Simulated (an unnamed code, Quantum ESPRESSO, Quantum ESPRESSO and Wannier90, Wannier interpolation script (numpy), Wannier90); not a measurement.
# NaTiS2: anomalous Hall and Nernst conductivities from Wannier functions

Wanted: a Wannier model of NaTiS2 with spin–orbit coupling, checked against the run, and its Hall response.

Method: PBEsol, plane waves, spinors with spin–orbit coupling; Wannier interpolation, in Quantum ESPRESSO and Wannier90.

### 1. Starting point

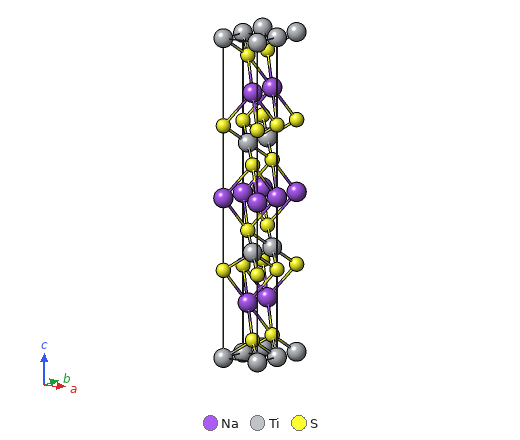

The starting structure, seen slightly off an axis (sodium purple, titanium light grey, sulfur yellow). 1×2×1 cells are drawn. This picture shows the conventional cell, with its axes. Bonds to atoms that aren't drawn are left out. Some periodic images of atoms are drawn too.

The cell is taken from the Crystallography Open Database. 

### 2. SCF on spinors

Anomalous and spin Hall currents need spin–orbit coupling here, so the states are spinors from the start. The run fixes the density and the energy scale for the windows of the Wannier step. With the coupling on, the direction of the moments lowers the symmetry and decides which components may be finite.

Starting order: parallel moments, majority spin along (0.00, 0.00, 1.00).

The input, scf.in:

```
&control
  calculation = 'scf', prefix = 'w', outdir = './tmp', pseudo_dir = './pseudo'
/
&system
  ibrav = 0, nat = 4, ntyp = 3
  ecutwfc = 66
  occupations = 'smearing', smearing = 'fd', degauss = 0.003675
  nbnd = 47
  noncolin = .true., lspinorb = .true.
  starting_magnetization(2) = 0.125, angle1(2) = 0.0000, angle2(2) = 0.0000
/
&electrons
  conv_thr = 1e-09, mixing_beta = 0.4, mixing_mode = 'plain', electron_maxstep = 100
/
CELL_PARAMETERS angstrom
 1.73450000 1.00141404 6.86000000
 -1.73450000 1.00141404 6.86000000
 0.00000000 -2.00282808 6.86000000
ATOMIC_SPECIES
 Na 1.0 Na.upf
 Ti 1.0 Ti.upf
 S 1.0 S.upf
ATOMIC_POSITIONS crystal
 Na 0.50000000 0.50000000 0.50000000
 Ti 0.00000000 0.00000000 0.00000000
 S 0.27400000 0.27400000 0.27400000
 S 0.72600000 0.72600000 0.72600000
K_POINTS automatic
 6 6 6 0 0 0
```

On the command line:

```bash
$ OMP_NUM_THREADS=1 mpirun -n 4 pw.x -nk 4 -in scf.in > scf.out
```

What it wrote:

```text
[excerpt: banner, timings and solver notes left out]
Program PWSCF v.7.5 starts
     bravais-lattice index     =            0
     lattice parameter (alat)  =      13.5047  a.u.
     unit-cell volume          =     482.4585 (a.u.)^3
     number of atoms/cell      =            4
     number of atomic types    =            3
     number of electrons       =        33.00
     number of Kohn-Sham states=           47
     kinetic-energy cutoff     =      66.0000  Ry
     charge density cutoff     =     264.0000  Ry
     scf convergence threshold =      1.0E-09
     mixing beta               =       0.4000
     number of iterations used =            8  plain     mixing
     Exchange-correlation= PBESOL
                           (   1   4  10   8   0   0   0)
     Noncollinear calculation with spin-orbit
     celldm(1)=  13.504724  celldm(2)=   0.000000  celldm(3)=   0.000000
     celldm(4)=   0.000000  celldm(5)=   0.000000  celldm(6)=   0.000000
     crystal axes: (cart. coord. in units of alat)
               a(1) = (   0.242710   0.140129   0.959925 )
               a(2) = (  -0.242710   0.140129   0.959925 )
               a(3) = (   0.000000  -0.280257   0.959925 )
     reciprocal axes: (cart. coord. in units 2 pi/alat)
               b(1) = (  2.060073  1.189384  0.347249 )
               b(2) = ( -2.060073  1.189384  0.347249 )
               b(3) = (  0.000000 -2.378767  0.347249 )
     PseudoPot. # 1 for Na read from file:
     ./pseudo/Na.upf
     Pseudo is Norm-conserving, Zval =  9.0
     Generated using ONCVPSP code by D. R. Hamann
     PseudoPot. # 2 for Ti read from file:
     ./pseudo/Ti.upf
     Pseudo is Norm-conserving + core correction, Zval = 12.0
     Generated using ONCVPSP code by D. R. Hamann
     PseudoPot. # 3 for S  read from file:
     ./pseudo/S.upf
     Pseudo is Norm-conserving + core correction, Zval =  6.0
     Generated using ONCVPSP code by D. R. Hamann
     atomic species   valence    mass     pseudopotential
     Na                9.00     1.00000     Na( 1.00)
     Ti               12.00     1.00000     Ti( 1.00)
     S                 6.00     1.00000     S ( 1.00)
     12 Sym. Ops., with inversion, found
   Cartesian axes
     site n.     atom                  positions (alat units)
         1        Na     tau(   1) = (   0.0000000   0.0000000   1.4398874  )
[... cut ...]
   -48.5386 -48.1705 -43.9601 -43.9584 -25.3182 -25.1998 -24.7756 -24.5866
   -24.4455 -24.3417 -16.1351 -16.1340 -15.9678 -15.9659 -15.9408 -15.9405
    -5.7513  -5.7141  -4.3291  -4.3053   3.2582   3.3445   3.5823   3.6574
     4.6185   4.7071   5.8760   5.9555   6.1891   6.2346   6.7816   6.8650
     8.8069   9.1294   9.4741   9.8024  10.1030  10.4607  10.9494  11.0949
    12.1170  12.2505  12.2812  12.3960  14.6687  14.7698  15.9062
          k = 1.7167 0.5947-0.1736 (  4368 PWs)   bands (ev):
   -48.5342 -48.1660 -43.9587 -43.9570 -25.3463 -25.2109 -24.8086 -24.6008
   -24.4770 -24.3354 -16.1451 -16.1437 -15.9816 -15.9796 -15.9404 -15.9401
    -5.1932  -5.1603  -4.2604  -4.2380   3.1097   3.1828   3.6944   3.7711
     4.4994   4.5870   4.8420   4.9208   5.6842   5.7826   6.5958   6.6365
     9.1206   9.1900   9.4083   9.4937  10.2253  10.6109  11.0360  11.2249
    11.3405  11.5130  13.1075  13.2357  15.1481  15.2494  15.6685
          k =-0.0000 0.0000-0.5209 (  4402 PWs)   bands (ev):
   -48.5418 -48.1737 -43.9610 -43.9593 -25.2999 -25.1934 -24.7531 -24.5771
   -24.4232 -24.3456 -16.1306 -16.1296 -15.9603 -15.9583 -15.9418 -15.9416
    -6.0762  -6.0371  -4.3845  -4.3596   2.9587   3.0494   4.4449   4.4746
     4.5384   4.5695   5.2212   5.2550   7.5623   7.5789   7.6393   7.6560
     8.7015   8.7055   9.0765   9.0805   9.9097  10.3254  11.4581  11.5098
    12.4129  12.4290  12.5419  12.5571  13.6774  13.7858  14.7255
     the Fermi energy is     9.0153 ev
!    total energy              =    -254.27625200 Ry
     estimated scf accuracy    <          4.4E-10 Ry
     smearing contrib. (-TS)   =      -0.00171546 Ry
     internal energy E=F+TS    =    -254.27453655 Ry
     The total energy is F=E-TS. E is the sum of the following terms:
     one-electron contribution =    -135.37045194 Ry
     hartree contribution      =      78.42584830 Ry
     xc contribution           =     -43.75214528 Ry
     ewald contribution        =    -153.57778763 Ry
     total magnetization       =    -0.00     0.00     0.49 Bohr mag/cell
     absolute magnetization    =     0.52 Bohr mag/cell
     convergence has been achieved in  15 iterations
     XML data file, charge density, pseudopotentials, collected wavefunctions
     Called by init_run:
     Called by electrons:
     Called by c_bands:
     Called by *egterg:
     Called by h_psi:
                                        0.00s GPU  (     689 calls)
     General routines
     Parallel routines
=------------------------------------------------------------------------------=
   JOB DONE.
=------------------------------------------------------------------------------=
=------------------------------------------------------------------------------=
   JOB DONE.
=------------------------------------------------------------------------------=
```

Wall time 10 min (4 MPI ranks of Intel Xeon at 2.70GHz, shared host).

This step gave:

* Fermi energy: 9.015 eV
* magnetization: 0, 0, 0.49 μB
* absolute magnetization: 0.52 μB

Spin moment in the sphere by atom:

```
atom  x (μB)  y (μB)  z (μB)   size
 Na1   0.000   0.000   0.005  0.005
 Ti2   0.000   0.000   0.318  0.318
  S3   0.000   0.000   0.003  0.003
  S4   0.000   0.000   0.003  0.003
```

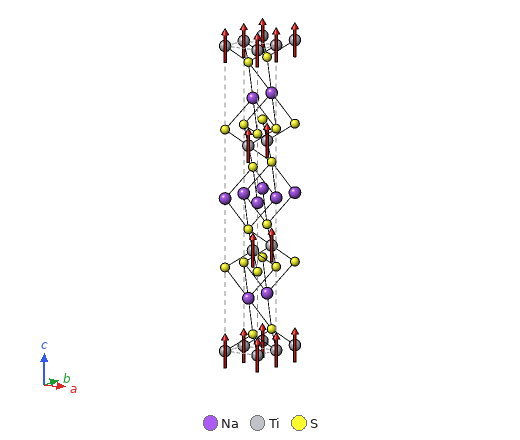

Spin moment in the sphere as arrows, the longest 0.318 μB. Bonds to atoms that aren't drawn are left out. 1×2×1 conventional cells are drawn. Some periodic images of atoms are drawn too.

The run ends ferromagnetic, in the typed pattern.

### 3. States along a path

A path that lies mostly off the mesh serves as the test of the interpolation.

The input, bands.in:

```
&control
  calculation = 'bands', prefix = 'w', outdir = './tmp', pseudo_dir = './pseudo', verbosity = 'low'
/
&system
  ibrav = 0, nat = 4, ntyp = 3
  ecutwfc = 66
  occupations = 'smearing', smearing = 'fd', degauss = 0.003675
  nbnd = 47
  noncolin = .true., lspinorb = .true.
  starting_magnetization(2) = 0.125, angle1(2) = 0.0000, angle2(2) = 0.0000
/
&electrons
  conv_thr = 1e-09, mixing_beta = 0.4, mixing_mode = 'plain', electron_maxstep = 100, diago_full_acc = .true.
/
CELL_PARAMETERS angstrom
 1.73450000 1.00141404 6.86000000
 -1.73450000 1.00141404 6.86000000
 0.00000000 -2.00282808 6.86000000
ATOMIC_SPECIES
 Na 1.0 Na.upf
 Ti 1.0 Ti.upf
 S 1.0 S.upf
ATOMIC_POSITIONS crystal
 Na 0.50000000 0.50000000 0.50000000
 Ti 0.00000000 0.00000000 0.00000000
 S 0.27400000 0.27400000 0.27400000
 S 0.72600000 0.72600000 0.72600000
K_POINTS crystal_b
6
 0.00000000 0.00000000 0.00000000 10
 0.50000000 0.50000000 0.50000000 10
 0.81912681 0.18087319 0.50000000 10
 0.50000000 -0.18087319 0.18087319 10
 0.50000000 -0.00000000 0.00000000 10
 0.00000000 0.00000000 0.00000000 10
```

On the command line:

```bash
$ OMP_NUM_THREADS=1 mpirun -n 4 pw.x -nk 4 -in bands.in > bands.out
```

What it wrote:

```text
[excerpt: banner, timings and solver notes left out]
[banner, memory and clock lines left out]
     bravais-lattice index     =            0
     lattice parameter (alat)  =      13.5047  a.u.
     unit-cell volume          =     482.4585 (a.u.)^3
     number of atoms/cell      =            4
     number of atomic types    =            3
     number of electrons       =        33.00
     number of Kohn-Sham states=           47
     kinetic-energy cutoff     =      66.0000  Ry
     charge density cutoff     =     264.0000  Ry
     Exchange-correlation= PBESOL
[...]
k = 0.0000 0.0000 0.0000 (  4383 PWs)   bands (ev):
   -48.5419 -48.1738 -43.9609 -43.9592 -25.3001 -25.1937 -24.7534 -24.5774
   -24.4235 -24.3458 -16.1294 -16.1284 -15.9590 -15.9571 -15.9407 -15.9405
    -6.1235  -6.0844  -4.2854  -4.2614   2.3945   2.4771   4.4393   4.4692
     4.5326   4.5639   6.5025   6.5219   7.5905   7.6068   7.6665   7.6829
     8.6981   8.7020   8.9591   9.0746   9.0767   9.2449  11.2084  11.4160
    12.3607  12.3762  12.4891  12.5038  13.4000  13.5158  16.3086
     XML data file, pseudopotentials, collected wavefunctions
                                        0.00s GPU  (     872 calls)
                                        0.00s GPU  (     872 calls)
```

Wall time 9 min (4 MPI ranks).

### 4. States on the Wannier mesh

This interface needs every point of a uniform mesh, without symmetry, and many empty states for the outer window.

The input, nscf.in:

```
&control
  calculation = 'nscf', prefix = 'w', outdir = './tmp', pseudo_dir = './pseudo', verbosity = 'low'
/
&system
  ibrav = 0, nat = 4, ntyp = 3
  ecutwfc = 66
  occupations = 'smearing', smearing = 'fd', degauss = 0.003675
  nbnd = 60
  noncolin = .true., lspinorb = .true.
  starting_magnetization(2) = 0.125, angle1(2) = 0.0000, angle2(2) = 0.0000
  nosym = .true., noinv = .true.
/
&electrons
  conv_thr = 1e-09, mixing_beta = 0.4, mixing_mode = 'plain', electron_maxstep = 100, diago_full_acc = .true.
/
CELL_PARAMETERS angstrom
 1.73450000 1.00141404 6.86000000
 -1.73450000 1.00141404 6.86000000
 0.00000000 -2.00282808 6.86000000
ATOMIC_SPECIES
 Na 1.0 Na.upf
 Ti 1.0 Ti.upf
 S 1.0 S.upf
ATOMIC_POSITIONS crystal
 Na 0.50000000 0.50000000 0.50000000
 Ti 0.00000000 0.00000000 0.00000000
 S 0.27400000 0.27400000 0.27400000
 S 0.72600000 0.72600000 0.72600000
K_POINTS crystal
64
 0.0000000000 0.0000000000 0.0000000000 0.01562500
 0.0000000000 0.0000000000 0.2500000000 0.01562500
 0.0000000000 0.0000000000 0.5000000000 0.01562500
 ... (the rest of the uniform mesh)
```

On the command line:

```bash
$ OMP_NUM_THREADS=1 mpirun -n 4 pw.x -nk 4 -in nscf.in > nscf.out
```

What it wrote:

```text
[excerpt: banner, timings and solver notes left out]
[banner, memory and clock lines left out]
     bravais-lattice index     =            0
     lattice parameter (alat)  =      13.5047  a.u.
     unit-cell volume          =     482.4585 (a.u.)^3
     number of atoms/cell      =            4
     number of atomic types    =            3
     number of electrons       =        33.00
     number of Kohn-Sham states=           60
     kinetic-energy cutoff     =      66.0000  Ry
     charge density cutoff     =     264.0000  Ry
[...]
4.5354   4.5666   5.8331   5.8670   7.5759   7.5923   7.6528   7.6694
     8.6993   8.7032   9.0738   9.0781   9.5171   9.8483  11.2968  11.4387
    12.3864  12.4022  12.5151  12.5300  13.5072  13.6204  15.3756  15.4617
    16.6798  16.7165  16.7726  16.8085  18.4267  18.5075  19.1602  19.1629
    19.2719  19.2744  20.7101  20.7230
     the Fermi energy is     8.9149 ev
     (compare with:     9.0153 eV, computed in scf)
     XML data file, pseudopotentials, collected wavefunctions
                                        0.00s GPU  (    1014 calls)
                                        0.00s GPU  (    1014 calls)
```

It took 12 min on 4 MPI ranks; 50 min of CPU time.

### 5. The interface to Wannier90

Overlaps between neighbouring points give spreads and the position operator; the spin matrices serve the spin current.

The input, pw2wan.in:

```
&inputpp
  outdir = './tmp', prefix = 'w', seedname = 'w'
  write_mmn = .true., write_amn = .true., write_spn = .true., spn_formatted = .true., write_uHu = .true.
/
```

On the command line:

```bash
$ OMP_NUM_THREADS=1 mpirun -n 4 pw2wannier90.x -in pw2wan.in > pw2wannier90.out
```

What it wrote:

```text
[excerpt: banner, timings and solver notes left out]
[banner, memory and clock lines left out]
     Reading nscf_save data
     ./tmp/w.save/
     IMPORTANT: XC functional enforced from input :
     Exchange-correlation= PBESOL
                           (   1   4  10   8   0   0   0)
     Any further DFT definition will be discarded
     Please, verify this is what you really want
     Reading collected, re-writing distributed wavefunctions
      Spin CASE ( non-collinear )
  Wannier mode is: standalone
  -----------------
  *** Reading nnkp
  -----------------
[...]
0.000000    0.000000    0.000000  0  1  1    1.000000
    0.000000    0.000000    0.000000  2  1  1    1.000000
[... cut ...]
  ---------------
  Number of local k points =       64
  MMN calculated
  ------------------
  *** Compute  Spin
  ------------------
  Number of local k points =       64
  SPIN calculated
  ----------------
  *** Compute Orb
  ----------------
  *** Compute  uHu
  Number of local k points =       64
  uHu calculated
  *** SHC terms are not computed
  ----------------
  *** Write bands
  ----------------
  *** Plot info is not printed
  *** Parity info is not printed
  ------------
  *** Stop pp
  ------------
     Internal routines:
     Internal routines:
```

Wall time 2.9 min (4 MPI ranks); 11 min of CPU time.

### 6. Wannier90

The subspace is chosen for smoothness across the zone with the frozen states kept; with no localisation steps the functions are the projections of the trial orbitals on that subspace.

The input, w.win:

```
num_wann = 28
num_bands = 44
exclude_bands = 1-16
dis_win_max = 19.18
dis_froz_max = 11.02
dis_num_iter = 100
dis_conv_tol = 1e-7
dis_mix_ratio = 0.8
num_iter = 0
conv_tol = 1e-6
conv_window = 4
num_print_cycles = 50
guiding_centres = true
spinors = true
spn_formatted = true
write_u_matrices = true
begin projections
f=0.000000,0.000000,0.000000:s;d
f=0.274000,0.274000,0.274000:s;p
f=0.726000,0.726000,0.726000:s;p
end projections
begin unit_cell_cart
ang
 1.73450000 1.00141404 6.86000000
 -1.73450000 1.00141404 6.86000000
 0.00000000 -2.00282808 6.86000000
end unit_cell_cart
begin atoms_frac
Na 0.50000000 0.50000000 0.50000000
Ti 0.00000000 0.00000000 0.00000000
S 0.27400000 0.27400000 0.27400000
S 0.72600000 0.72600000 0.72600000
end atoms_frac
mp_grid = 4 4 4
begin kpoints
 0.0000000000 0.0000000000 0.0000000000
 0.0000000000 0.0000000000 0.2500000000
 0.0000000000 0.0000000000 0.5000000000
 ... (the rest of the uniform mesh)
end kpoints
```

On the command line:

```bash
$ OMP_NUM_THREADS=1 mpirun -n 4 wannier90.x w > wannier90.out
```

What it wrote:

```text
[excerpt: banners, tables of k-points and intermediate centres left out]
                                    SYSTEM
                                    ------
                              Lattice Vectors (Ang)
                    a_1     1.734500   1.001414   6.860000
                    a_2    -1.734500   1.001414   6.860000
                    a_3     0.000000  -2.002828   6.860000
                   Unit Cell Volume:      71.49297  (Ang^3)
                        Reciprocal-Space Vectors (Ang^-1)
                    b_1     1.811238   1.045719   0.305305
                    b_2    -1.811238   1.045719   0.305305
                    b_3    -0.000000  -2.091438   0.305305
 *----------------------------------------------------------------------------*
 |   Site       Fractional Coordinate          Cartesian Coordinate (Ang)     |
 +----------------------------------------------------------------------------+
 | na   1   0.50000   0.50000   0.50000   |    0.00000   0.00000  10.29000    |
 | ti   1   0.00000   0.00000   0.00000   |    0.00000   0.00000   0.00000    |
 | s    1   0.27400   0.27400   0.27400   |    0.00000  -0.00000   5.63892    |
 | s    2   0.72600   0.72600   0.72600   |    0.00000  -0.00000  14.94108    |
 *----------------------------------------------------------------------------*
[... cut ...]
  WF centre and spread   10  (  0.001856,  0.001415, -0.001372 )     1.21823219
  WF centre and spread   11  ( -0.004614, -0.001216, -0.000647 )     1.18014077
  WF centre and spread   12  (  0.005921,  0.001020,  0.000811 )     1.22441724
  WF centre and spread   13  (  0.002974,  0.000726,  5.666551 )     1.54384794
  WF centre and spread   14  ( -0.005923, -0.002070,  5.663757 )     1.49297065
  WF centre and spread   15  ( -0.005148, -0.001091,  5.597694 )     1.82809379
  WF centre and spread   16  (  0.004500,  0.003439,  5.597244 )     1.80740259
  WF centre and spread   17  (  0.004382,  0.015374,  5.638144 )     1.94157731
  WF centre and spread   18  ( -0.008062,  0.017428,  5.641993 )     1.89889807
  WF centre and spread   19  (  0.003275, -0.013750,  5.641581 )     1.94238001
  WF centre and spread   20  ( -0.002886, -0.021368,  5.637915 )     1.89514149
  WF centre and spread   21  (  0.003361,  0.001191, 14.915090 )     1.53589319
  WF centre and spread   22  ( -0.005569, -0.001662, 14.909457 )     1.51931856
  WF centre and spread   23  ( -0.005564, -0.002453, 14.977033 )     1.81743878
  WF centre and spread   24  (  0.003770, -0.000453, 14.985670 )     1.82889786
  WF centre and spread   25  (  0.004928, -0.014061, 14.938639 )     1.94652920
  WF centre and spread   26  ( -0.008117, -0.018531, 14.940415 )     1.88900768
  WF centre and spread   27  (  0.003095,  0.017455, 14.941306 )     1.94744362
  WF centre and spread   28  ( -0.003517,  0.015834, 14.935182 )     1.90087731
  Sum of centres and spreads (  0.242928,  0.104597,164.623462 )   106.21485488
         Spreads (Ang^2)       Omega I      =    31.919932112
        ================       Omega D      =    44.967356758
                               Omega OD     =    29.327566003
    Final Spread (Ang^2)       Omega Total  =   106.214854873
 Writing checkpoint file w.chk... done
 *---------------------------------------------------------------------------*
 |                               PLOTTING                                    |
 *---------------------------------------------------------------------------*
 *===========================================================================*
 *===========================================================================*
 All done: wannier90 exiting
```

Wannier90's subspace iteration was stopped at its cap, which is common practice; the check of the interpolation is the first test of the model.

Read from the output:

| Quantity | Value |
| --- | --- |
| gauge-invariant spread | 31.92 Å² |
| diagonal spread | 44.97 Å² |
| off-diagonal spread | 29.33 Å² |
| total spread | 106.2 Å² |

(Continued in part 2 of 4.)

[Logs and program files are shortened in this print: banners, set-up blocks, solver, clock and traceback lines can be left out without a mark of their own.]

[Logs are printed without paths, hosts, clocks, repeated set-up lines and the standing remarks that a program may print on its own settings, such as how far it seeks lower states.]

[Hosts, paths, dates, database ids (printed as entryN), source tags and the programs' standing remarks are cut or masked in the printed files.]

[Where a cell is said to come from a database of computed structures, the database is the Materials Project.]

[Lattice constants of own cells that a recipe calls measured were typed without a cited source.]
